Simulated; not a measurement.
# SiO2: interstitial Si, part 3 of 4

What does interstitial Si do to the electrons of SiO2 (P4_32_12 host)? The defect is relaxed in a supercell and its densities are compared with the perfect crystal's.

DFT PBE, scalar-relativistic, plane waves, PAW. Earlier steps stand in the parts before.

## Step 4: The neutral defect

File input.yaml:

```yaml
crystal:
  lattice:
    - [-4.9329, 4.9329, 6.4645]
    - [4.9329, -4.9329, 6.4645]
    - [4.9329, 4.9329, -6.4645]
  atoms:
    - { symbol: Si, position: [0.6681363113, 0.1493144615, 0.3023295143] }
    - { symbol: Si, position: [0.1284892746, 0.6584904705, 0.3023682696] }
    - { symbol: Si, position: [0.1842780918, 0.1550054707, 0.8114405532] }
    - { symbol: Si, position: [0.628971673, 0.6729402378, 0.8015932807] }
    - { symbol: Si, position: [0.7501110348, 0.5038986927, 0.0293621925] }
    - { symbol: Si, position: [0.2943429728, 0.9523842018, -0.016203258] }
    - { symbol: Si, position: [0.2682228903, 0.4455805455, 0.4807536481] }
    - { symbol: Si, position: [0.8094109138, 0.9840309836, 0.5098519627] }
    - { symbol: Si, position: [0.095085337, 0.0778344476, 0.1648076189] }
    - { symbol: Si, position: [0.5788278141, 0.603117366, 0.2217261146] }
    - { symbol: Si, position: [0.6108602865, 0.1336396834, 0.7016059491], spin: 0.5 }
    - { symbol: Si, position: [0.0860206337, 0.5738275119, 0.6653886041] }
    - { symbol: Si, position: [0.7235774861, 0.0506010562, 0.0014433297] }
    - { symbol: Si, position: [0.198916952, 0.5185338204, -0.0100433753] }
    - { symbol: Si, position: [0.235444035, 0.0408297236, 0.4968797027] }
    - { symbol: Si, position: [0.7287194759, 0.5224622581, 0.5296098145] }
    - { symbol: O, position: [0.0924518059, 0.0243007456, 0.3035582973] }
    - { symbol: O, position: [0.5804486909, 0.558390396, 0.3754363246] }
    - { symbol: O, position: [0.5968681354, 0.0664038908, 0.8260592662], spin: 0.5 }
    - { symbol: O, position: [0.0846517419, 0.5044541754, 0.7917085231] }
    - { symbol: O, position: [0.6557289809, 0.3218306872, 0.4433747056] }
    - { symbol: O, position: [0.1848280153, 0.8562709018, 0.4656432382] }
    - { symbol: O, position: [0.1753248225, 0.3305737901, 0.952600343] }
    - { symbol: O, position: [0.6443368093, 0.8667695414, 0.9542368832] }
    - { symbol: O, position: [0.4802365916, -0.0004970055, 0.164461604] }
    - { symbol: O, position: [0.9368327431, 0.5555964929, 0.2186098875] }
    - { symbol: O, position: [0.9962564356, 0.0089886259, 0.6678016121] }
    - { symbol: O, position: [0.4448469069, 0.5086969279, 0.6767870348] }
    - { symbol: O, position: [0.6150000776, 0.4578357209, 0.0796175129] }
    - { symbol: O, position: [0.1504987155, 0.9513286933, 0.0318698451] }
    - { symbol: O, position: [0.1136075792, 0.4341044983, 0.5080792012] }
    - { symbol: O, position: [0.7065458368, 1.0393817453, 0.6076952367], spin: 0.5 }
    - { symbol: O, position: [0.8129194427, 0.0967311938, 0.4243281336] }
    - { symbol: O, position: [0.2651204291, 0.5845770665, 0.415643461], spin: 0.5 }
    - { symbol: O, position: [0.3130422529, 0.0945059388, 0.9363825219] }
    - { symbol: O, position: [0.7330905532, 0.6482477402, 0.9882776875] }
    - { symbol: O, position: [0.7301347205, 0.1918548176, 0.1883409916] }
    - { symbol: O, position: [0.1383223716, 0.6272075783, 0.1259649098] }
    - { symbol: O, position: [0.2411540984, 0.1804455647, 0.6846035316] }
    - { symbol: O, position: [0.771197765, 0.6348530161, 0.7423800851] }
    - { symbol: O, position: [0.9106654045, 0.0801084819, 0.0339382894] }
    - { symbol: O, position: [0.4002579786, 0.6161667188, 0.096469228] }
    - { symbol: O, position: [0.4214794214, 0.0994266456, 0.5358299469] }
    - { symbol: O, position: [0.9010755291, 0.5790088113, 0.5415304474] }
    - { symbol: O, position: [0.2361577065, 0.2705707287, 0.3003736505] }
    - { symbol: O, position: [0.7271018936, 0.7837443948, 0.3439449428] }
    - { symbol: O, position: [0.7248399289, 0.3344012056, 0.846662607] }
    - { symbol: O, position: [0.2338384431, 0.7616009316, 0.7993257792] }
    - { symbol: Si, position: [0.4964961499, 0.7364788242, 0.5377316322], spin: 0.5 }
magnetization:
  spin_polarized: true
basis:
  ecutwfc: 420
  fft_grid_basis: typed
kpoints:
  mp_grid: { grid: [2, 2, 2] }
hamiltonian:
  xc: pbe
  pseudopotentials: { kind: paw }
scf:
  occupations: { method: gaussian, width: 0.05 }
output:
  forces: true
  stress: false
  eigenvalues: true
  bader: true
  write_density: true
  volumetric_format: npy
  populations: true
```

On the command line:

```bash
$ dft run input.yaml --threads 4 --pin off --max-ram 10240MiB --backend cpu --events-out ev --progress --plain --runs-dir out
```

Standard output:

```text
Warning: RAYON_NUM_THREADS=4 ignored (pool sized by the plan → 4); use --threads N
Engine: dft, x86_64-unknown-linux-gnu
Pseudopotentials: kind: paw
Pseudopotential: Si, paw, valence charge 4, recommended cutoff 420 eV (normal), Si.paw
Pseudopotential: O, paw, valence charge 6, recommended cutoff 420 eV (normal), O.paw
Functional definition: PBE
  parameter kappa = 0.804
  parameter beta = 0.06672455060314922
  exchange = pbe_x(kappa = kappa, mu = beta*pi^2/3)
  correlation = pbe_c(beta = beta)
Crystal: 49 atoms, lattice volume = 629.216 Å³
Basis set: ecut = 420 eV, 12345 PW (Γ), exchange–correlation on 128×128×128 points (8 copies of the dense FFT grid, shifted against one another)
Bands: 181, of which v1, the nominal top of the filled ones, is band 130 counted from 1 (129 counted from 0)
Symmetry: 1 space group operations
Space group: P1 (ITA 1), of the structure as read, at distance tolerance 8.6e-5 Å
Magnetic group: BNS 1.1 (UNI 1), of the structure as read, at distance tolerance 8.6e-5 Å
k-points: 8
Non-local potential: Si, projectors of the file, l = 0: 2, l = 1: 2, l = 2: 2
Non-local potential: O, projectors of the file, l = 0: 2, l = 1: 2, l = 2: 1
PAW form: soft (Blöchl's): semilocal exchange-correlation on the pseudo side does not see the compensation charge
PAW one-centre angular grid: Si, 110 points (default); XC on 64 Gauss nodes
PAW one-centre angular grid: O, 110 points (default); XC on 64 Gauss nodes
Initial density: superposition of atomic densities (chi_scale 0.1, normalization cell, long waves kept (reshape's long-wave potential 0.33 eV rms))
Starting moments: Σ|m| = 2.5 μB on 5 of 49 sites
Initial wavefunctions: pseudopotential atomic-orbital guess
Functional: x = pbe(κ = 0.804, μ = 0.2195149727645171), c = pbe(β = 0.06672455060314922)
SCF iter   1: F=—  HF=-29039.478118 eV  |F-HF|=—  |Δ(HF+E_count)|=         —  Δρ=6.48e-2 (↑5.98e-2 ↓6.48e-2)  dr2=8.76e1  dr2_m=6.40e-1  M=0.000 μB ∫|m|=0.335 μB  β_m=0.30  ethr=3.10e-3  ⟨swp⟩=6.2  Hψ=12968  notcnv=0  defer=160
preconditioner: auto → Resta (q_TF=auto, 2.355 Å⁻¹)  ε∞=2.8  [insulator: Δε(μ)=2.434 eV  Ē_g=17.557 eV  σ=0.050 eV  W_gap=1.00  n_scr=152 (ndim 8)  ℏωp=23.9 eV  f_vac=0.034  D(μ)=0.00/eV (n_scr^D=0)  ε∞_Penn≈2.8]
spin=Collinear: Resta preconditioning applied to the charge; magnetization (m = ρ↑ − ρ↓) channel mixes plain (no charge-response kernel on spin).
SCF iter   2: F=—  HF=-29018.801767 eV  |F-HF|=—  |Δ(HF+E_count)|=    2.07e1  Δρ=3.09e-2 (↑2.81e-2 ↓3.09e-2)  dr2=1.96e1  dr2_m=3.32e-1  M=0.000 μB ∫|m|=0.269 μB  β_m=0.30  ethr=3.10e-3  ⟨swp⟩=2.6  Hψ=5509  notcnv=0  defer=730
SCF iter   3: F=—  HF=-29014.675475 eV  |F-HF|=—  |Δ(HF+E_count)|=    4.13e0  Δρ=1.66e-2 (↑1.66e-2 ↓1.62e-2)  dr2=3.04e0  dr2_m=1.76e-1  M=0.000 μB ∫|m|=0.229 μB  β_m=0.30  ethr=3.10e-3  ⟨swp⟩=2.6  Hψ=4780  notcnv=0  defer=736
SCF iter   4: F=—  HF=-29014.558850 eV  |F-HF|=—  |Δ(HF+E_count)|=   1.17e-1  Δρ=4.44e-3 (↑4.44e-3 ↓4.34e-3)  dr2=8.67e-2  dr2_m=9.24e-2  M=0.000 μB ∫|m|=0.170 μB  β_m=0.30  ethr=1.17e-3  ⟨swp⟩=3.8  Hψ=4245  notcnv=0  defer=742
SCF iter   5: F=—  HF=-29014.612280 eV  |F-HF|=—  |Δ(HF+E_count)|=   5.34e-2  Δρ=3.29e-3 (↑3.29e-3 ↓3.16e-3)  dr2=3.81e-2  dr2_m=5.00e-2  M=0.000 μB ∫|m|=0.128 μB  β_m=0.30  ethr=3.33e-5  ⟨swp⟩=1.9  Hψ=3885  notcnv=0  defer=742
SCF iter   6: F=—  HF=-29014.656140 eV  |F-HF|=—  |Δ(HF+E_count)|=   4.39e-2  Δρ=2.25e-3 (↑2.17e-3 ↓2.25e-3)  dr2=3.57e-3  dr2_m=2.72e-2  M=0.000 μB ∫|m|=0.100 μB  β_m=0.30  ethr=1.47e-5  ⟨swp⟩=2.0  Hψ=3739  notcnv=0  defer=742
SCF iter   7: F=—  HF=-29014.666558 eV  |F-HF|=—  |Δ(HF+E_count)|=   1.04e-2  Δρ=1.64e-3 (↑1.61e-3 ↓1.64e-3)  dr2=8.84e-4  dr2_m=1.49e-2  M=0.000 μB ∫|m|=0.078 μB  β_m=0.30  ethr=1.37e-6  ⟨swp⟩=2.0  Hψ=3966  notcnv=0  defer=742
Mixer restart at iter 7: flushing history
spin-set hold released at iteration 7 (site moments contracting): the magnetisation degrees of freedom join the quasi-Newton model from the next iteration; the mixer history was flushed
SCF iter   8: F=—  HF=-29014.670312 eV  |F-HF|=—  |Δ(HF+E_count)|=   3.75e-3  Δρ=1.22e-3 (↑1.20e-3 ↓1.22e-3)  dr2=4.88e-4  dr2_m=8.28e-3  M=0.000 μB ∫|m|=0.061 μB  β_m=0.65  ethr=3.40e-7  ⟨swp⟩=2.1  Hψ=4209  notcnv=0  defer=742
SCF iter   9: F=—  HF=-29014.675115 eV  |F-HF|=—  |Δ(HF+E_count)|=   4.80e-3  Δρ=6.97e-5 (↑6.97e-5 ↓6.38e-5)  dr2=1.71e-5  dr2_m=2.31e-5  M=0.000 μB ∫|m|=0.007 μB  β_m=0.82  ethr=1.88e-7  ⟨swp⟩=3.1  Hψ=5761  notcnv=0  defer=742
SCF iter  10: F=—  HF=-29014.675886 eV  |F-HF|=—  |Δ(HF+E_count)|=   7.71e-4  Δρ=2.40e-5 (↑2.24e-5 ↓2.40e-5)  dr2=5.30e-6  dr2_m=1.73e-6  M=0.000 μB ∫|m|=0.002 μB  β_m=0.89  ethr=6.57e-9  ⟨swp⟩=2.0  Hψ=4553  notcnv=0  defer=742
SCF iter  11: F=—  HF=-29014.675891 eV  |F-HF|=—  |Δ(HF+E_count)|=   5.28e-6  Δρ=1.62e-5 (↑1.62e-5 ↓1.55e-5)  dr2=4.31e-6  dr2_m=7.33e-8  M=0.000 μB ∫|m|=0.001 μB  β_m=0.72  ethr=2.04e-9  ⟨swp⟩=2.1  Hψ=4275  notcnv=0  defer=742
SCF iter  12: F=—  HF=-29014.675890 eV  |F-HF|=—  |Δ(HF+E_count)|=   7.75e-7  Δρ=2.14e-6 (↑2.14e-6 ↓1.97e-6)  dr2=6.42e-8  dr2_m=1.53e-8  M=0.000 μB ∫|m|=0.000 μB  β_m=0.86  ethr=3.85e-11  ⟨swp⟩=15.6  Hψ=20823  notcnv=0
SCF iter  13: F=—  HF=-29014.675890 eV  |F-HF|=—  |Δ(HF+E_count)|=   1.29e-7  Δρ=1.49e-6 (↑1.28e-6 ↓1.49e-6)  dr2=2.83e-8  dr2_m=2.51e-9  M=0.000 μB ∫|m|=0.000 μB  β_m=0.77  ethr=2.47e-11  ⟨swp⟩=4.9  Hψ=10340  notcnv=0
SCF iter  14: F=—  HF=-29014.675890 eV  |F-HF|=—  |Δ(HF+E_count)|=   5.80e-9  Δρ=4.50e-7 (↑4.50e-7 ↓4.09e-7)  dr2=1.18e-9  dr2_m=7.34e-10  M=0.000 μB ∫|m|=0.000 μB  β_m=0.82  ethr=1.09e-11  ⟨swp⟩=4.1  Hψ=7197  notcnv=0
SCF iter  15: F=-29014.675890 eV  HF=-29014.675890 eV  |F-HF|=2.11e-10  |Δ(HF+E_count)|=   3.14e-9  Δρ=1.61e-7 (↑1.61e-7 ↓1.55e-7)  dr2=1.08e-10  dr2_m=1.07e-10  M=0.000 μB ∫|m|=0.000 μB  ethr=1.00e-12  ⟨swp⟩=3.2  Hψ=6794  notcnv=0
SCF 1 converged in 15 iterations: F = -29014.675890 eV  dr2 = 1.08e-10
WARN: the starting moments were not kept: the SCF closed with an absolute magnetisation of 3.6e-5 μB, where they sum to 2.5 μB in size (5 sites). That is at most 0.1 of that sum. Measured as dr2_m measures the in/out step, that magnetisation stands 1.4e-10 eV from none, at or under the dr2_threshold of 1.0e-7 eV: it is no larger than a step whose dr2_m would equal this threshold. The system may hold no moment; this SCF shows only that its start led to no more than that. To try another start: raise the starting moments (crystal.atoms[].spin, magnetization.per_species, magnetization.initial_magnetization, or on a non-collinear deck that types none of these the spinor_matrix: blocks that start its atoms; where the total moment is fixed, keep their sum and leave initial_magnetization as it is; typed ones take the place of any that the run laid by itself, positive ones on a crystal's lanthanoids without a Hubbard term where scf.initial_density.shell_occupations: [] is typed) or, if the notice of its spin-set hold's release reads "site moments contracting" or "site moments show no strong build", lengthen the hold (scf.mixing.spin_hold: { on: { confirm: 4 } }). Each may lead to a state that holds a moment. A second SCF, from the converged charge density, with the starting moments and any scf.initial_density.shell_occupations laid on it anew, would have followed, and was not run: the deck does not ask for one (magnetization.retry_lost_moments is false, the default). To let it run, set magnetization.retry_lost_moments: true and run the deck again, where that key's refused combinations let it; where memory then withholds it, that run's warning says so.
SCF converged after 15 iterations
Magnetization: 0.0000 μB (130.0000 up, 130.0000 down)
Absolute magnetization: 0.0000 μB (∫|ρ↑−ρ↓|, with the PAW one-centre terms)
Spin contamination: 0.0000 ħ² per cell (⟨S²⟩ above its minimum at these occupations)
Per-site moments (μB) at R_I (Å): [(-1.7415592328493214e-9, 0.6710464365105083), (-3.84892565335173e-9, 0.6627935099967573), (-2.046638520850081e-9, 0.6657672122684539), (-1.2924272322535374e-7, 0.6924111885827061), (-1.6497607663335526e-8, 0.6567335668636651), (-6.479643302314465e-10, 0.670264544532951), (5.864934600477095e-8, 0.6621986508455959), (5.0329112756053925e-9, 0.6609168586544425), (3.466716736116376e-11, 0.6690285391302115), (2.731468016499833e-8, 0.6603940465799628), (6.67772127314411e-8, 0.6606291151686329), (-3.2923452835556948e-9, 0.6682593888094495), (1.2825514208188278e-8, 0.663619073243245), (1.8744597751432222e-10, 0.6658276155777694), (-1.9972135316855357e-8, 0.6692338963894316), (-6.377891521971e-8, 0.6627256082401691), (-7.757355171204176e-9, 0.6708564057766274), (-8.070349149748951e-7, 0.6992070063981358), (1.1592291326238533e-7, 0.672656395855715), (1.7221502014181525e-9, 0.6658276155777694), (-3.232885175627946e-8, 0.667970727182065), (3.537008501577573e-7, 0.6671665538673722), (1.0515685967441219e-9, 0.6716050417436841), (-4.7190832104966254e-7, 0.663619073243245), (-1.7995474968854163e-9, 0.670264544532951), (-2.0563980757773768e-8, 0.6627935099967573), (-6.4877565442853285e-9, 0.6657672122684539), (-2.2968025696517144e-7, 0.6621986508455959), (5.1238196464012e-9, 0.6690536974663701), (-2.4624449313023267e-9, 0.6690285391302115), (3.549020026684249e-8, 0.6647305414362692), (-4.0763228737731653e-7, 0.6606291151686329), (-3.3312456973027567e-9, 0.669838490752674), (2.946316105053465e-7, 0.6997227293843293), (5.397811483585557e-9, 0.6698835622510793), (-3.3478434248903102e-9, 0.6567335668636651), (-1.290429843589148e-8, 0.6710464365105083), (7.840674477192597e-8, 0.66514869891416), (-8.816659558739044e-9, 0.6726564236925948), (6.043647834593015e-7, 0.6627256082401691), (-9.572362540052409e-9, 0.670189653100575), (-1.6552788929368466e-7, 0.6674664617805381), (2.523017677301768e-7, 0.6692338963894316), (-2.289363579477539e-8, 0.6685988586864429), (1.7746985533703256e-8, 0.666117515691827), (-9.698061717121178e-8, 0.6603940465799628), (1.3488640244138951e-7, 0.6643408137040482), (-3.224014971031042e-9, 0.671513227410653), (1.544485705598141e-7, 0.8129164865522662)]
Free energy (F): -29014.675890 eV
Harris-Foulkes:  -29014.675890 eV  (|F-HF|=2.11e-10)
Internal energy: -29014.675890 eV  (E = F + TS)
E sigma→0 (E₀):  -29014.675890 eV
Fermi energy:    7.180542 eV
--- Per-component energies (eV) ---
  E_band       = -1094.256282
  E_kinetic    = 6474.512022
  E_local      = -16060.068203  (includes V_loc(G=0)·N_el)
  E_nonlocal   = 1948.177336
  E_hartree    = 5803.927078
  E_xc         = -3325.145941
  E_vxc        = -3842.564342  (∫ρ·V_xc dr)
  E_paw        = -13807.374784  (= ΣΔE_a)
  E_vpaw       = -1222.249052  (= ΣTr[D̂ρ^β])
  E_aug_tail   = 0.082371  (compensation charges beyond the density's cutoff)
  E_ewald      = -10048.785769
  E_smearing   = -0.000000  (= −TS)
  E_closure    = 0.000000  (closes the sum)
  Σ components = -29014.675890   (vs F -29014.675890, Δ=0.00e0)
--- Forces (eV/Å), atoms counted from 1 ---
  atom   1  Si    -0.02655863    -0.01482326    -0.01182659
  atom   2  Si    -0.05784424    -0.01878024    -0.00426882
  atom   3  Si     0.01598907     0.01288330     0.00452696
  atom   4  Si     0.01530142    -0.01227355     0.03878461
  atom   5  Si    -0.02812951    -0.00632564    -0.03614185
  atom   6  Si    -0.00143031     0.01923697    -0.03007162
  atom   7  Si    -0.02455400    -0.02325003     0.03649587
  atom   8  Si     0.02301272    -0.06719398    -0.02133060
  atom   9  Si     0.00216836     0.00588045     0.02570069
  atom  10  Si    -0.01704242    -0.04128172    -0.03063727
  atom  11  Si     0.06125722    -0.03050810     0.05588249
  atom  12  Si    -0.01403986    -0.02936098     0.02782679
  atom  13  Si    -0.00571549     0.04127009    -0.03145128
  atom  14  Si    -0.00166167     0.02426039    -0.00982501
  atom  15  Si    -0.02182691    -0.01853018     0.05165631
  atom  16  Si    -0.00849117     0.02428021     0.01821552
  atom  17  O      0.02009154     0.02629310    -0.02236988
  atom  18  O     -0.01455585    -0.00281606    -0.01661627
  atom  19  O     -0.05289230     0.00985230    -0.06632247
  atom  20  O      0.01237712     0.01011153    -0.00025853
  atom  21  O     -0.01029388     0.02053360     0.00218158
  atom  22  O     -0.02367150    -0.00269862    -0.00712766
  atom  23  O      0.01632346    -0.03162874     0.01995411
  atom  24  O      0.02198823    -0.00952001     0.04690846
  atom  25  O      0.00043413    -0.01611077     0.00441169
  atom  26  O     -0.01986968     0.01272311     0.00793221
  atom  27  O     -0.01651219    -0.01962631    -0.01813910
  atom  28  O      0.00535594     0.00117368     0.00156626
  atom  29  O      0.00961048     0.01223501     0.04916682
  atom  30  O     -0.01077724     0.01546763     0.00502463
  atom  31  O      0.02654005    -0.00039558     0.00063947
  atom  32  O     -0.00403531     0.07427038     0.05275071
  atom  33  O      0.00317670     0.01897069    -0.03335407
  atom  34  O      0.03952334     0.00384808    -0.04548907
  atom  35  O     -0.00298445    -0.00909861     0.01338231
  atom  36  O     -0.03059230    -0.02725570     0.00071251
  atom  37  O     -0.02919581    -0.00190631     0.00446608
  atom  38  O      0.01950326     0.00438950    -0.01279760
  atom  39  O      0.00868453     0.02333179     0.01938592
  atom  40  O      0.02369797    -0.02489233    -0.03282473
  atom  41  O      0.01868141    -0.01594138    -0.04220482
  atom  42  O      0.00971564     0.00033837    -0.01951937
  atom  43  O      0.00314665    -0.02818302    -0.02689636
  atom  44  O      0.01396946     0.02702396    -0.00305619
  atom  45  O      0.02843309    -0.00052004     0.00157931
  atom  46  O      0.03383851     0.01602906     0.03407592
  atom  47  O      0.00809220    -0.00981558     0.02065733
  atom  48  O     -0.01944018    -0.00507190     0.00890068
  atom  49  Si     0.00120259     0.06340274    -0.03025501
  max |Σ_I F_I| component: 2.70e-6 eV/Å
--- Band table (eV; the first three rows and the last of 16) ---
[... 4 lines left out ...]
--- Löwdin populations: 49 sites ---
  site symbol       q [e]    m [muB]
     0     Si      2.2209    -0.0000
     1     Si      2.2371     0.0000
     2     Si      2.2175    -0.0000
     3     Si      2.4834    -0.0000
     4     Si      2.2407    -0.0000
     5     Si      2.2096    -0.0000
     6     Si      2.2432     0.0000
     7     Si      2.2000     0.0000
     8     Si      2.2086     0.0000
     9     Si      2.2332    -0.0000
    10     Si      2.2230     0.0000
    11     Si      2.2112    -0.0000
    12     Si      2.2428     0.0000
    13     Si      2.2066    -0.0000
    14     Si      2.2185    -0.0000
    15     Si      2.2460    -0.0000
    16      O      6.7776    -0.0000
    17      O      6.7227    -0.0000
    18      O      6.7745     0.0000
    19      O      6.7810     0.0000
    20      O      6.7770    -0.0000
    21      O      6.7759     0.0000
    22      O      6.7870    -0.0000
    23      O      6.7742    -0.0000
    24      O      6.7752    -0.0000
    25      O      6.7749    -0.0000
    26      O      6.7852    -0.0000
    27      O      6.7653    -0.0000
    28      O      6.7754     0.0000
    29      O      6.7809    -0.0000
    30      O      6.7722     0.0000
    31      O      6.7906    -0.0000
    32      O      6.7784    -0.0000
    33      O      6.7070     0.0000
    34      O      6.7818     0.0000
    35      O      6.7906    -0.0000
    36      O      6.7728    -0.0000
    37      O      6.7745     0.0000
    38      O      6.7795    -0.0000
    39      O      6.7668     0.0000
    40      O      6.7826    -0.0000
    41      O      6.7745    -0.0000
    42      O      6.7759     0.0000
    43      O      6.7728    -0.0000
    44      O      6.7800     0.0000
    45      O      6.7807    -0.0000
    46      O      6.7835     0.0000
    47      O      6.7816    -0.0000
    48     Si      3.8187     0.0000
  spilling = 0.013716 (of n_electrons = 260.000000)
--- Bader charges: 49 sites ---
  site symbol  charge [e]  shift [e]    m [muB]
     0     Si      3.2836     0.0110     0.0000
     1     Si      3.2789     0.0099     0.0000
     2     Si      3.2889     0.0106     0.0000
     3     Si      2.9364     0.0087     0.0000
     4     Si      3.2783     0.0105     0.0000
     5     Si      3.2890     0.0109     0.0000
     6     Si      3.2723     0.0101     0.0000
     7     Si      3.3026     0.0102     0.0000
     8     Si      3.2910     0.0109     0.0000
     9     Si      3.2795     0.0105     0.0000
    10     Si      3.2989     0.0104     0.0000
    11     Si      3.2893     0.0109     0.0000
    12     Si      3.2813     0.0107     0.0000
    13     Si      3.2966     0.0098     0.0000
    14     Si      3.2859     0.0110     0.0000
    15     Si      3.2691     0.0104     0.0000
    16      O     -1.6430     0.0055     0.0000
    17      O     -1.6481     0.0061     0.0000
    18      O     -1.6517     0.0053     0.0000
    19      O     -1.6477     0.0050     0.0000
    20      O     -1.6436     0.0051     0.0000
    21      O     -1.6527     0.0051     0.0000
    22      O     -1.6485     0.0054     0.0000
    23      O     -1.6467     0.0048     0.0000
    24      O     -1.6391     0.0055     0.0000
    25      O     -1.6380     0.0050     0.0000
    26      O     -1.6468     0.0048     0.0000
    27      O     -1.6463     0.0052     0.0000
    28      O     -1.6355     0.0054     0.0000
    29      O     -1.6445     0.0054     0.0000
    30      O     -1.6404     0.0052     0.0000
    31      O     -1.6722     0.0052     0.0000
    32      O     -1.6424     0.0055     0.0000
    33      O     -1.6969     0.0078     0.0000
    34      O     -1.6434     0.0055     0.0000
    35      O     -1.6227     0.0048     0.0000
    36      O     -1.6387     0.0056     0.0000
    37      O     -1.6541     0.0048     0.0000
    38      O     -1.6420     0.0055     0.0000
    39      O     -1.6427     0.0052     0.0000
    40      O     -1.6480     0.0054     0.0000
    41      O     -1.6528     0.0048     0.0000
    42      O     -1.6493     0.0055     0.0000
    43      O     -1.6389     0.0055     0.0000
    44      O     -1.6445     0.0052     0.0000
    45      O     -1.6503     0.0050     0.0000
    46      O     -1.6490     0.0051     0.0000
    47      O     -1.6441     0.0054     0.0000
    48     Si      0.4830     0.0045     0.0000
  estimated error of the sums over rays = 6.3e-4 e
```

Run time: 3.2 min. Hardware: 4 threads of AMD EPYC 7R43 (Zen 3), shared host; peak memory 3.2 GiB.

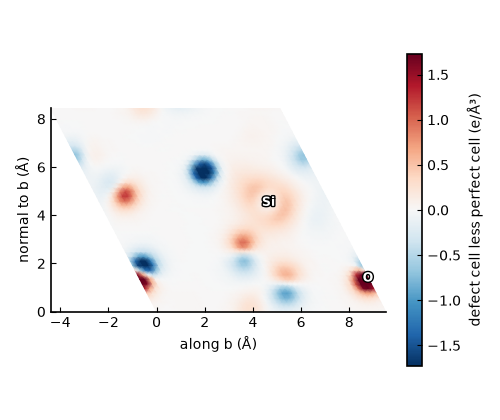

Density of the defect cell less that of the perfect one in a lattice plane of the grid's cell (edges 9.51 and 9.51 Å, at 0.496 of the third edge), which holds O and Si; moved atoms show as pairs of gain and loss.

[end of part 3 of 4]
